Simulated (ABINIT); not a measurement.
# Match the bands to the compounds

BAs and AlAs in one structure type (F4̄3m), both computed with LDA in ABINIT. They differ in one element alone, B and Al, which stand in one column of the periodic table. Each panel has its zero at its own valence-band top.

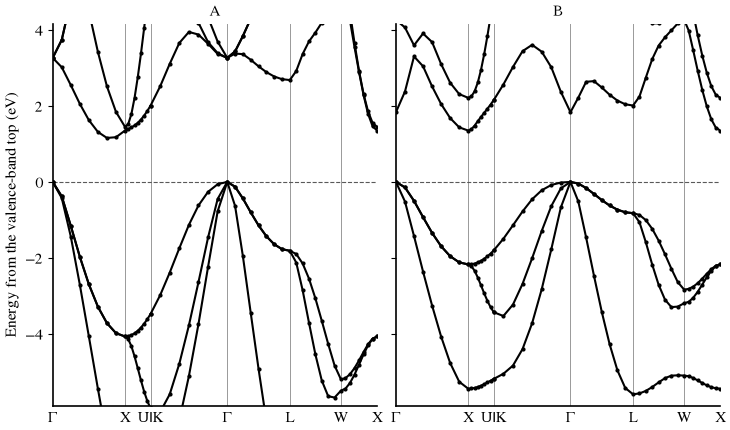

**Which panel shows which compound? The gap rises down the column in these runs.**

A is BAs and B is AlAs.

| compound | a (Å) | gap on the path (eV) | kind | valence top | conduction bottom |
| --- | --- | --- | --- | --- | --- |
| BAs | 4.78 | 1.16 | indirect | Γ | between X and Γ (about 25 % of the way from X) |
| AlAs | 5.66 | 1.35 | indirect | Γ | X |

Both gaps are indirect on this path. Spin–orbit coupling is left out, which matters most for the heaviest of them.

Measured cost of this study's runs, whether or not they are used above (ABINIT, LDA, 2 atoms, cutoff 34 Ha), on shared hosts:

| run | formula | k-mesh | hardware | wall time |
| --- | --- | --- | --- | --- |
| SCF | BAs | 8×8×8 | 4 MPI ranks of Arm Neoverse V2 | 6.5 s |
| bands | BAs | – | 4 MPI ranks of Arm Neoverse V2 | 5.9 s |
| SCF | AlAs | 6×6×6 | 1 thread of Intel Xeon Platinum 8259CL at 2.50GHz (Skylake/Cascade Lake) | 36 s |
| bands | AlAs | – | 1 thread of Intel Xeon Platinum 8259CL at 2.50GHz (Skylake/Cascade Lake) | 51 s |

Each time is that of one step. Some steps read the files of earlier runs, which need not all be listed here.
